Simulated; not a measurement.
**The vacancy V_Th in ThCl4 (I4_1/amd) at charge −2**

How does the lattice of ThCl4 (I4_1/amd) respond to V_Th at charge −2, and which states lie at the filling edge? The model is a cell of 40 host atoms with 1 Th taken out.

Program: an electronic-structure code. Level of theory: plane-wave PAW DFT, PBEsol; relaxation and single points of a defect supercell at fixed charge in a uniform background. Results are calculated unless marked as measured.

### Step 1. The structure

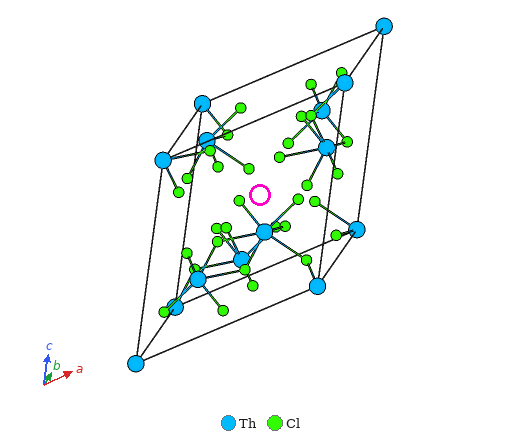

The starting structure, seen slightly off an axis (thorium blue, chlorine green). A ring marks the centre wherever it is empty. Bonds to atoms that aren't drawn are left out. Some periodic images of atoms are drawn too.

The cell holds 39 atoms: 7 Th and 32 Cl. Cell: a = 11.295 Å, b = 11.295 Å, c = 11.947 Å, α = 58.1°, β = 58.1°, γ = 63.9°. It derives from ThCl4 (space group I4_1/amd). Nearest the centre at fractional (0.500, 0.500, 0.500): Cl10 at 2.71 Å, Cl30 at 2.71 Å, Cl17 at 2.71 Å, Cl33 at 2.71 Å, Cl23 at 2.89 Å, Cl26 at 2.89 Å, Cl37 at 2.89 Å, Cl12 at 2.89 Å. The cell carries charge −2.

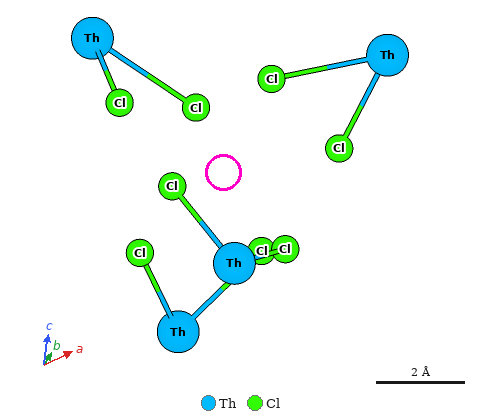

The atoms within 5 Å of the centre. A ring marks the centre wherever it is empty.

The host's dielectric constants go in as inputs: (4.06, 4.06, 3.65) for the electrons alone, (11.69, 11.69, 6.61) with the ions, from a response run on this crystal (DFPT, PBEsol) at that run's own cell.

The cell's shortest repeat is 11.3 Å.

### Step 2. Relaxation, PBEsol

Random displacements of about 0.08 Å break the site symmetry at the start, so that the relaxation can reach a distorted minimum if there is one. Forces are taken at one point at (¼, ¼, ¼). The cell holds 2 electrons more than the neutral one, with a uniform background that keeps it neutral on the whole.

A first try with fixed occupations did not converge (100 cycles in all, 46 s). This run has a Fermi–Dirac width of 0.01 eV.

qm2.relax_smeared/input.yaml

```yaml
crystal:
  lattice:
    - [0.0, 8.44763865, 7.49706721]
    - [8.44763865, 0.0, 7.49706721]
    - [8.44763865, 8.44763865, 0.0]
  atoms:
    - { symbol: Th, position: [0.125, 0.625, 0.875] }
    - { symbol: Th, position: [0.375, 0.875, 0.125] }
    - { symbol: Th, position: [0.625, 0.125, 0.375] }
    - { symbol: Th, position: [0.875, 0.375, 0.625] }
    - { symbol: Th, position: [0.0, 0.0, 0.0] }
    - { symbol: Th, position: [0.25, 0.25, 0.25] }
    - { symbol: Th, position: [0.75, 0.75, 0.75] }
    - { symbol: Cl, position: [0.12067919, 0.80618994, 0.19381006] }
    - { symbol: Cl, position: [0.37067919, 0.05618994, 0.44381006] }
    - { symbol: Cl, position: [0.62067919, 0.30618994, 0.69381006] }
    - { symbol: Cl, position: [0.87067919, 0.55618994, 0.94381006] }
    - { symbol: Cl, position: [0.24567919, 0.43118994, 0.75432081] }
    - { symbol: Cl, position: [0.49567919, 0.68118994, 0.00432081] }
    - { symbol: Cl, position: [0.74567919, 0.93118994, 0.25432081] }
    - { symbol: Cl, position: [0.99567919, 0.18118994, 0.50432081] }
    - { symbol: Cl, position: [0.12932081, 0.44381006, 0.37067919] }
    - { symbol: Cl, position: [0.37932081, 0.69381006, 0.62067919] }
    - { symbol: Cl, position: [0.62932081, 0.94381006, 0.87067919] }
    - { symbol: Cl, position: [0.87932081, 0.19381006, 0.12067919] }
    - { symbol: Cl, position: [0.00432081, 0.81881006, 0.68118994] }
    - { symbol: Cl, position: [0.25432081, 0.06881006, 0.93118994] }
    - { symbol: Cl, position: [0.50432081, 0.31881006, 0.18118994] }
    - { symbol: Cl, position: [0.75432081, 0.56881006, 0.43118994] }
    - { symbol: Cl, position: [0.06881006, 0.25432081, 0.74567919] }
    - { symbol: Cl, position: [0.31881006, 0.50432081, 0.99567919] }
    - { symbol: Cl, position: [0.56881006, 0.75432081, 0.24567919] }
    - { symbol: Cl, position: [0.81881006, 0.00432081, 0.49567919] }
    - { symbol: Cl, position: [0.19381006, 0.87932081, 0.80618994] }
    - { symbol: Cl, position: [0.44381006, 0.12932081, 0.05618994] }
    - { symbol: Cl, position: [0.69381006, 0.37932081, 0.30618994] }
    - { symbol: Cl, position: [0.94381006, 0.62932081, 0.55618994] }
    - { symbol: Cl, position: [0.05618994, 0.37067919, 0.12932081] }
    - { symbol: Cl, position: [0.30618994, 0.62067919, 0.37932081] }
    - { symbol: Cl, position: [0.55618994, 0.87067919, 0.62932081] }
    - { symbol: Cl, position: [0.80618994, 0.12067919, 0.87932081] }
    - { symbol: Cl, position: [0.18118994, 0.99567919, 0.31881006] }
    - { symbol: Cl, position: [0.43118994, 0.24567919, 0.56881006] }
    - { symbol: Cl, position: [0.68118994, 0.49567919, 0.81881006] }
    - { symbol: Cl, position: [0.93118994, 0.74567919, 0.06881006] }
  host:
    repeats: [1, 1, 1]
    atoms:
      - { symbol: Th, position: [0.125, 0.625, 0.875] }
      - { symbol: Th, position: [0.375, 0.875, 0.125] }
      # ... 38 more atoms of the perfect host
total_charge: -2
basis:
  ecutwfc: 420
  xc_grid: 2
hamiltonian:
  xc: pbesol
kpoints:
  mp_grid: { grid: [1, 1, 1], shift: [0.25, 0.25, 0.25] }
scf:
  occupations: { method: fermi_dirac, width: 0.01 }
  max_iter: 100
output:
  forces: true
  charged_corrections:
    epsilon: [4.06, 4.06, 3.65]
    static_epsilon: [11.69, 11.69, 6.61]
    defect_position: [0.5, 0.5, 0.5]
relax:
  f_tol: 0.01
  max_steps: 80
  random_displacement: { amplitude: 0.08, seed: 721 }
checkpoint:
  write: "../qm2.relax_smeared.run"
  compress: false
  write_wavefunctions: true
  write_every: 100000
```

Launch:

```sh
dft run input.yaml --threads 4 --pin off --max-ram 7536MiB --backend cpu --events-out ev --progress --plain --runs-dir out
```

Numbers of over 12 decimals in the logs are rounded to 6 here.

The log of the run:

```text
[... repeated set-up lines and file paths are left out, and long positions are rounded to six places ...]
Engine: dft, aarch64-unknown-linux-gnu
Pseudopotentials: kind: paw
Pseudopotential: Th, paw, valence charge 12, recommended cutoff 420 eV (normal), Th.paw
Pseudopotential: Cl, paw, valence charge 7, recommended cutoff 420 eV (normal), Cl.paw
Functional definition: PBEsol
  exchange = pbesol_x
  correlation = pbesol_c
Crystal: 39 atoms, lattice volume = 1070.020 Å³
Basis set: ecut = 420 eV, 20853 PW (Γ), exchange–correlation on 160×160×160 points (8 copies of the dense FFT grid, shifted against one another)
Bands: 194, of which v1, the nominal top of the filled ones, is band 155 counted from 1 (154 counted from 0)
Symmetry: 1 space group operations
k-points: 1
Non-local potential: Th, projectors of the file, l = 0: 3, l = 1: 2, l = 2: 2, l = 3: 3
Non-local potential: Cl, projectors of the file, l = 0: 2, l = 1: 2, l = 2: 2
PAW form: soft (Blöchl's): semilocal exchange-correlation on the pseudo side does not see the compensation charge
PAW frozen core: Th, regenerated for the run's functional, and the local potential with it (the file was generated under x = pbe(κ = 0.804, μ = 0.219515), c = pbe(β = 0.066725))
PAW frozen core: Cl, regenerated for the run's functional, and the local potential with it (the file was generated under x = pbe(κ = 0.804, μ = 0.219515), c = pbe(β = 0.066725))
PAW one-centre angular grid: Th, 590 points (default); XC on 64 Gauss nodes
PAW one-centre angular grid: Cl, 110 points (default); XC on 64 Gauss nodes
Initial density: superposition of atomic densities (neutral atoms scaled as one to the charged cell's electrons: chi_scale 0, normalization atom), corrected by the library's trained network
Initial wavefunctions: pseudopotential atomic-orbital guess
Functional: x = pbesol(κ = 0.804, μ = 0.123457), c = pbesol(β = 0.046)
SCF iter   1: F=—  HF=-125402.199196 eV  |F-HF|=—  |Δ(HF+E_count)|=         —  Δρ=1.16e-2  dr2=3.51e0  ethr=1.77e-3  ⟨swp⟩=6.0  Hψ=706  notcnv=0  defer=19
preconditioner: auto → LDOS  [insulator: Δε(μ)=0.031 eV  Ē_g=10.140 eV  σ=0.010 eV  W_gap=0.65  n_scr=188 (ndim 8)  ℏωp=19.5 eV  f_vac=0.059  D(μ)=61.22/eV (n_scr^D=602)  ε∞_Penn≈4.7  β→1.0]
SCF iter   2: F=—  HF=-125402.109312 eV  |F-HF|=—  |Δ(HF+E_count)|=   8.99e-2  Δρ=1.70e-2  dr2=7.89e0  ethr=1.13e-3  ⟨swp⟩=3.0  Hψ=338  notcnv=0  defer=21  recentre
SCF iter   3: F=—  HF=-125402.062777 eV  |F-HF|=—  |Δ(HF+E_count)|=   4.65e-2  Δρ=1.51e-2  dr2=6.69e0  ethr=1.13e-3  ⟨swp⟩=6.0  Hψ=203  notcnv=0  defer=21
SCF iter   4: F=—  HF=-125402.000913 eV  |F-HF|=—  |Δ(HF+E_count)|=   6.19e-2  Δρ=1.02e-2  dr2=3.15e0  ethr=1.13e-3  ⟨swp⟩=2.0  Hψ=226  notcnv=0  defer=19
SCF iter   5: F=—  HF=-125401.943113 eV  |F-HF|=—  |Δ(HF+E_count)|=   5.78e-2  Δρ=7.89e-3  dr2=1.81e0  ethr=1.02e-3  ⟨swp⟩=1.0  Hψ=175  notcnv=0  defer=19
SCF iter   6: F=—  HF=-125401.923783 eV  |F-HF|=—  |Δ(HF+E_count)|=   1.93e-2  Δρ=6.10e-3  dr2=1.12e0  ethr=5.85e-4  ⟨swp⟩=1.0  Hψ=175  notcnv=0  defer=19
SCF iter   7: F=—  HF=-125401.936367 eV  |F-HF|=—  |Δ(HF+E_count)|=   1.26e-2  Δρ=1.19e-2  dr2=4.17e0  ethr=3.62e-4  ⟨swp⟩=1.0  Hψ=175  notcnv=0  defer=19  recentre
SCF iter   8: F=—  HF=-125401.922773 eV  |F-HF|=—  |Δ(HF+E_count)|=   1.36e-2  Δρ=5.32e-3  dr2=8.33e-1  ethr=3.62e-4  ⟨swp⟩=2.0  Hψ=182  notcnv=0  defer=19
SCF iter   9: F=—  HF=-125401.917972 eV  |F-HF|=—  |Δ(HF+E_count)|=   4.80e-3  Δρ=4.75e-3  dr2=6.72e-1  ethr=2.69e-4  ⟨swp⟩=2.0  Hψ=182  notcnv=0  defer=19
SCF iter  10: F=—  HF=-125401.905188 eV  |F-HF|=—  |Δ(HF+E_count)|=   1.28e-2  Δρ=2.77e-3  dr2=2.33e-1  ethr=2.17e-4  ⟨swp⟩=1.0  Hψ=224  notcnv=0  defer=19
SCF iter  11: F=—  HF=-125401.903586 eV  |F-HF|=—  |Δ(HF+E_count)|=   1.60e-3  Δρ=2.19e-3  dr2=1.39e-1  ethr=7.53e-5  ⟨swp⟩=2.0  Hψ=182  notcnv=0  defer=19
SCF iter  12: F=—  HF=-125401.902845 eV  |F-HF|=—  |Δ(HF+E_count)|=   7.41e-4  Δρ=1.40e-3  dr2=5.73e-2  ethr=4.49e-5  ⟨swp⟩=2.0  Hψ=179  notcnv=0  defer=19
SCF iter  13: F=—  HF=-125401.902422 eV  |F-HF|=—  |Δ(HF+E_count)|=   4.22e-4  Δρ=5.60e-4  dr2=9.29e-3  ethr=1.85e-5  ⟨swp⟩=1.0  Hψ=175  notcnv=0  defer=19
SCF iter  14: F=—  HF=-125401.902869 eV  |F-HF|=—  |Δ(HF+E_count)|=   4.47e-4  Δρ=1.51e-3  dr2=6.94e-2  ethr=3.00e-6  ⟨swp⟩=1.0  Hψ=175  notcnv=0  defer=19  recentre
SCF iter  15: F=—  HF=-125401.902449 eV  |F-HF|=—  |Δ(HF+E_count)|=   4.20e-4  Δρ=9.67e-4  dr2=2.77e-2  ethr=3.00e-6  ⟨swp⟩=1.0  Hψ=175  notcnv=0  defer=19
SCF iter  16: F=—  HF=-125401.902363 eV  |F-HF|=—  |Δ(HF+E_count)|=   8.57e-5  Δρ=7.70e-4  dr2=1.73e-2  ethr=3.00e-6  ⟨swp⟩=1.0  Hψ=175  notcnv=0  defer=19
SCF iter  17: F=—  HF=-125401.902376 eV  |F-HF|=—  |Δ(HF+E_count)|=   1.31e-5  Δρ=1.01e-3  dr2=2.98e-2  ethr=3.00e-6  ⟨swp⟩=1.0  Hψ=175  notcnv=0  defer=19
SCF iter  18: F=—  HF=-125401.902144 eV  |F-HF|=—  |Δ(HF+E_count)|=   2.32e-4  Δρ=4.93e-4  dr2=7.34e-3  ethr=3.00e-6  ⟨swp⟩=1.0  Hψ=175  notcnv=0  defer=19
SCF iter  19: F=—  HF=-125401.902052 eV  |F-HF|=—  |Δ(HF+E_count)|=   9.15e-5  Δρ=1.19e-4  dr2=4.46e-4  ethr=2.37e-6  ⟨swp⟩=1.0  Hψ=175  notcnv=0  defer=19
SCF iter  20: F=—  HF=-125401.903248 eV  |F-HF|=—  |Δ(HF+E_count)|=   1.20e-3  Δρ=9.81e-5  dr2=2.39e-4  ethr=1.44e-7  ⟨swp⟩=1.0  Hψ=194  notcnv=0  defer=19
SCF iter  21: F=—  HF=-125401.903242 eV  |F-HF|=—  |Δ(HF+E_count)|=   6.37e-6  Δρ=5.36e-5  dr2=6.98e-5  ethr=7.72e-8  ⟨swp⟩=1.0  Hψ=175  notcnv=0  defer=19
SCF iter  22: F=—  HF=-125401.903236 eV  |F-HF|=—  |Δ(HF+E_count)|=   5.83e-6  Δρ=3.66e-5  dr2=3.37e-5  ethr=2.25e-8  ⟨swp⟩=2.0  Hψ=271  notcnv=0  defer=19
SCF iter  23: F=—  HF=-125401.903235 eV  |F-HF|=—  |Δ(HF+E_count)|=   1.24e-6  Δρ=3.28e-5  dr2=2.81e-5  ethr=1.09e-8  ⟨swp⟩=1.0  Hψ=175  notcnv=0  defer=19
SCF iter  24: F=—  HF=-125401.903234 eV  |F-HF|=—  |Δ(HF+E_count)|=   9.51e-7  Δρ=2.97e-5  dr2=2.27e-5  ethr=9.08e-9  ⟨swp⟩=1.0  Hψ=175  notcnv=0  defer=19
SCF iter  25: F=—  HF=-125401.903233 eV  |F-HF|=—  |Δ(HF+E_count)|=   1.31e-6  Δρ=2.65e-5  dr2=1.83e-5  ethr=7.31e-9  ⟨swp⟩=1.0  Hψ=175  notcnv=0  defer=19
SCF iter  26: F=—  HF=-125401.903232 eV  |F-HF|=—  |Δ(HF+E_count)|=   7.71e-7  Δρ=2.03e-5  dr2=1.08e-5  ethr=5.89e-9  ⟨swp⟩=1.0  Hψ=175  notcnv=0  defer=19
SCF iter  27: F=—  HF=-125401.903230 eV  |F-HF|=—  |Δ(HF+E_count)|=   1.34e-6  Δρ=1.31e-5  dr2=4.26e-6  ethr=3.49e-9  ⟨swp⟩=3.0  Hψ=273  notcnv=0  defer=19
SCF iter  28: F=-125401.903228 eV  HF=-125401.903230 eV  |F-HF|=1.78e-6  |Δ(HF+E_count)|=   3.19e-7  Δρ=9.08e-6  dr2=2.03e-6  ethr=8.06e-10  ⟨swp⟩=2.0  Hψ=529  notcnv=0
SCF 1 converged in 28 iterations: F = -125401.903228 eV  dr2 = 2.03e-6
[...]
SCF iter   7: F=—  HF=-125403.648096 eV  |F-HF|=—  |Δ(HF+E_count)|=   1.14e-7  Δρ=4.71e-6  dr2=5.40e-7  ethr=9.30e-10  ⟨swp⟩=1.0  Hψ=177  notcnv=0  defer=17
SCF iter   8: F=—  HF=-125403.648096 eV  |F-HF|=—  |Δ(HF+E_count)|=   3.60e-8  Δρ=3.35e-6  dr2=3.08e-7  ethr=1.74e-10  ⟨swp⟩=2.0  Hψ=269  notcnv=0  defer=17
SCF iter   9: F=—  HF=-125403.648096 eV  |F-HF|=—  |Δ(HF+E_count)|=   3.31e-8  Δρ=2.26e-6  dr2=1.40e-7  ethr=9.93e-11  ⟨swp⟩=2.0  Hψ=262  notcnv=0  defer=17
SCF iter  10: F=-125403.648096 eV  HF=-125403.648096 eV  |F-HF|=3.88e-8  |Δ(HF+E_count)|=   2.07e-8  Δρ=1.30e-6  dr2=4.47e-8  ethr=3.23e-11  ⟨swp⟩=4.0  Hψ=602  notcnv=0
SCF 11 converged in 10 iterations: F = -125403.648096 eV  dr2 = 4.47e-8
relax step  11: F+E_penalty+E_count = -125403.64809570 eV  Δ(F+E_penalty+E_count) = -8.042e-5 eV  max|allowed force component| = 7.754e-3 eV/Å  Δτ_max = 0.0095 Å  (10 SCF iters, accepted)
NSCF: frozen V_eff on 1 k-points
the band table was solved once a step of the walk had ended and its energy, with any forces and stress, was formed, with the checks that follow a solve (865 applications of the Hamiltonian). They found nothing against the state; [...]
SCF converged after 10 iterations
Free energy (F): -125403.648096 eV
Harris-Foulkes:  -125403.648096 eV  (|F-HF|=3.88e-8)
Internal energy: -125403.641373 eV  (E = F + TS)
E sigma→0 (E₀):  -125403.644734 eV
Entropy (-TS):   -0.006722 eV (-0.172 meV/atom)
Fermi energy:    3.687429 eV
--- Per-component energies (eV) ---
  E_band       = -1289.214050
  E_kinetic    = 6757.229227
  E_local      = -12945.197389  (includes V_loc(G=0)·N_el)
  E_nonlocal   = 2049.166276
  E_hartree    = 4121.867547
  E_xc         = -6110.786352
  E_vxc        = -5149.912358  (∫ρ·V_xc dr)
  E_paw        = -103652.377283  (= ΣΔE_a)
  E_vpaw       = -244.237674  (= ΣTr[D̂ρ^β])
  E_aug_tail   = 0.003010  (compensation charges beyond the density's cutoff)
  E_ewald      = -15627.017537
  E_core_change = 3.471128  (= ΣΔE_core)
  E_smearing   = -0.006722  (= −TS)
  E_closure    = -0.000000  (closes the sum)
  E_deformation_potential = -23.080980  (in the stress; not in F)
  Σ components = -125403.648096   (vs F -125403.648096, Δ=0.00e0)
--- Forces (eV/Å), atoms counted from 1 ---
  atom   1  Th    -0.00775513     0.00086401     0.00278651
  atom   2  Th     0.00117402     0.00530776    -0.00439490
  atom   3  Th     0.00451689     0.00041236     0.00264975
  atom   4  Th    -0.00139120    -0.00304754    -0.00249138
  atom   5  Th     0.00160243    -0.00063688    -0.00005622
  atom   6  Th    -0.00036787    -0.00108127    -0.00032946
  atom   7  Th     0.00169279     0.00061064    -0.00061414
  atom   8  Cl     0.00140399     0.00028334    -0.00100917
  atom   9  Cl     0.00059560    -0.00110725     0.00031308
  atom  10  Cl     0.00010497     0.00332295     0.00425404
  atom  11  Cl     0.00236377    -0.00207777    -0.00206949
  atom  12  Cl     0.00153706    -0.00054441    -0.00034873
  atom  13  Cl    -0.00046215     0.00070824    -0.00094988
  atom  14  Cl    -0.00354171    -0.00103551    -0.00002519
  atom  15  Cl    -0.00256028    -0.00005925     0.00083226
  atom  16  Cl     0.00170359    -0.00148160    -0.00153831
  atom  17  Cl     0.00177021     0.00029151    -0.00053242
  atom  18  Cl    -0.00289367    -0.00036901     0.00246048
  atom  19  Cl    -0.00087629    -0.00080065     0.00161129
  atom  20  Cl     0.00072621     0.00005296     0.00135376
  atom  21  Cl    -0.00121682    -0.00131078    -0.00085404
  atom  22  Cl    -0.00053132    -0.00001422     0.00032427
  atom  23  Cl     0.00044687     0.00147451     0.00048611
  atom  24  Cl     0.00077949     0.00359228    -0.00007330
  atom  25  Cl     0.00008602     0.00037535    -0.00006929
  atom  26  Cl     0.00074556    -0.00197990     0.00084635
  atom  27  Cl     0.00040099     0.00201697    -0.00034740
  atom  28  Cl    -0.00023323    -0.00138206     0.00176107
  atom  29  Cl     0.00242145    -0.00027978     0.00226012
  atom  30  Cl    -0.00371569     0.00080880    -0.00377053
  atom  31  Cl    -0.00051892    -0.00101371    -0.00014213
  atom  32  Cl     0.00158989     0.00268144    -0.00082239
  atom  33  Cl    -0.00109516    -0.00148684     0.00170172
  atom  34  Cl     0.00104394    -0.00087387     0.00079614
  atom  35  Cl     0.00031042    -0.00162864    -0.00219042
  atom  36  Cl     0.00028380    -0.00051861    -0.00068019
  atom  37  Cl    -0.00204023    -0.00108179    -0.00079955
  atom  38  Cl     0.00005613    -0.00028919    -0.00028477
  atom  39  Cl     0.00180040     0.00126890     0.00001414
  max |Σ_I F_I| component: 5.78e-5 eV/Å
--- Charged-cell corrections in eV (Makov–Payne, q = -2.000 e, ε = [11.690, 11.690, 6.610]) ---
  F (periodic)     = -125403.648096  (uncorrected; the corrections below are reported, never added to it)
  E_corr1          = +0.840505  (monopole, q²α_M/2ε̄L, of the cell on which ε is isotropic)
  F Makov-Payne    = -125402.807591  (F + E_corr1; no measured alignment; for a localised charge, not one spread in a band: unchecked)
  no potential alignment in this run, which stands beside a crystal: run the host's input off dft write-host-input, and read the two finished runs by dft place-levels (neither reads a slab, a wire or a sheet, whose cell leaves a vacuum)
--- Band table (eV) ---
  k-point 0: bands = ["-34.5031", "-34.4940", "-34.4940", "-34.2424", [... 186 left out ...] "7.8897", "7.9125", "7.9271", "7.9372"]
--- Relaxed structure (11 steps of the walk, 10 accepted, 0 SCFs on fresh bases) ---
  F+E_penalty+E_count = -125403.64809570 eV   max|allowed force component| = 7.754e-3 eV/Å
  atoms:
    - { symbol: Th, position: [0.121050, 0.617236, 0.880725] }
    - { symbol: Th, position: [0.381273, 0.877376, 0.121502] }
    - { symbol: Th, position: [0.620083, 0.116908, 0.381046] }
    - { symbol: Th, position: [0.881535, 0.378472, 0.621110] }
    - { symbol: Th, position: [0.001277, -0.002735, 0.001059] }
    - { symbol: Th, position: [0.249698, 0.248072, 0.251045] }
    - { symbol: Th, position: [0.750413, 0.748787, 0.751148] }
    - { symbol: Cl, position: [0.121055, 0.802020, 0.194802] }
    - { symbol: Cl, position: [0.377918, 0.036960, 0.435340] }
    - { symbol: Cl, position: [0.642616, 0.335171, 0.666695] }
    - { symbol: Cl, position: [0.845498, 0.568607, 0.966183] }
    - { symbol: Cl, position: [0.203539, 0.415681, 0.794908] }
    - { symbol: Cl, position: [0.492450, 0.689506, -0.006664] }
    - { symbol: Cl, position: [0.755707, 0.922719, 0.256643] }
    - { symbol: Cl, position: [1.005621, 0.174543, 0.509871] }
    - { symbol: Cl, position: [0.152222, 0.430575, 0.379245] }
    - { symbol: Cl, position: [0.357283, 0.661714, 0.646397] }
    - { symbol: Cl, position: [0.621073, 0.962681, 0.847665] }
    - { symbol: Cl, position: [0.877304, 0.195587, 0.119491] }
    - { symbol: Cl, position: [-0.005310, 0.821150, 0.690708] }
    - { symbol: Cl, position: [0.249057, 0.067550, 0.932451] }
    - { symbol: Cl, position: [0.509056, 0.305786, 0.176536] }
    - { symbol: Cl, position: [0.787799, 0.572558, 0.418662] }
    - { symbol: Cl, position: [0.075923, 0.242674, 0.745393] }
    - { symbol: Cl, position: [0.309033, 0.505957, 1.008805] }
    - { symbol: Cl, position: [0.582829, 0.794639, 0.207396] }
    - { symbol: Cl, position: [0.824000, -0.007163, 0.492279] }
    - { symbol: Cl, position: [0.196554, 0.877305, 0.807457] }
    - { symbol: Cl, position: [0.429793, 0.152956, 0.036008] }
    - { symbol: Cl, position: [0.663077, 0.356028, 0.335501] }
    - { symbol: Cl, position: [0.961680, 0.620448, 0.567073] }
    - { symbol: Cl, position: [0.035776, 0.377365, 0.154572] }
    - { symbol: Cl, position: [0.336587, 0.641184, 0.355873] }
    - { symbol: Cl, position: [0.567897, 0.846366, 0.622903] }
    - { symbol: Cl, position: [0.802857, 0.121283, 0.882844] }
    - { symbol: Cl, position: [0.177413, 1.003686, 0.311591] }
    - { symbol: Cl, position: [0.426292, 0.210844, 0.583549] }
    - { symbol: Cl, position: [0.692632, 0.489503, 0.825616] }
    - { symbol: Cl, position: [0.930876, 0.749559, 0.069636] }
```

Wall time 2.5 min (4 threads of Arm Neoverse V1, shared host); peak memory 1.5 GiB.

[end of part 1 of 2]

[Logs are printed without paths, hosts, clocks, repeated set-up lines and the standing remarks that a program may print on its own settings, such as how far it seeks lower states.]

[Hosts, paths, dates, database ids (printed as entryN), source tags and the programs' standing remarks are cut or masked in the printed files.]

[A defect's name tells the site on which it was built; relaxed atoms can leave that site.]

[For some hosts the program warned that the k-mesh of the response run may be too coarse for force constants and the static dielectric constant; such warnings are not shown here.]
